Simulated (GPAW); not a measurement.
# Local fields in the response of BAs

BAs (space group F4̄3m, No. 216), with a = 4.777 Å. GPAW computed the response with LDA, in the random-phase approximation with local fields, on a mesh of 16 × 16 × 16 k-points, with Lorentzian lines of 0.20 eV full width, widened afterwards by a Gaussian of 0.34 eV to dampen the ripples of the k-mesh.

The dashed curve comes from the same bands and matrix elements, but takes the inner field as uniform.

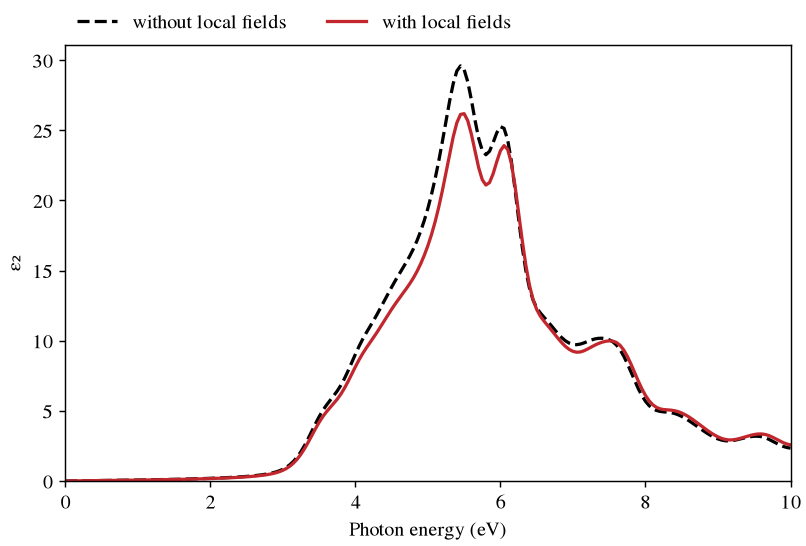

Local fields take the electrons' dielectric constant ε∞ from 9.99 to 9.41, a change of −5.8 %. Over the range shown they shrink the area under ε₂ by 6 %. The tallest peak of ε₂ stays near 5.5 eV while its height goes from 29.6 to 26.2.

Weak waves in the curves can still stem from the k-mesh. Excitons are missing, so measured absorption is stronger near its onset. The smallest gap of all, 1.15 eV on the mesh, is indirect; the weak absorption that sets in there needs phonons and is missing here. LDA as a rule gives too small gaps, so direct absorption probably starts at a higher energy in the real crystal.

Measured cost of this study's runs, whether or not they are used above (GPAW, LDA, BAs, 2 atoms, cutoff 450 eV), all on 1 thread of Intel Xeon at 2.80GHz (Skylake/Cascade Lake), shared host:

| run | k-mesh | local-field cutoff | wall time |
| --- | --- | --- | --- |
| SCF | 8×8×8 | – | 10 s |
| states at fixed density | 16×16×16 | – | 71 s |
| dielectric function | 16×16×16 | 60 eV | 13 s |

Each time is that of one step. Some steps read the files of earlier runs, which need not all be listed here.
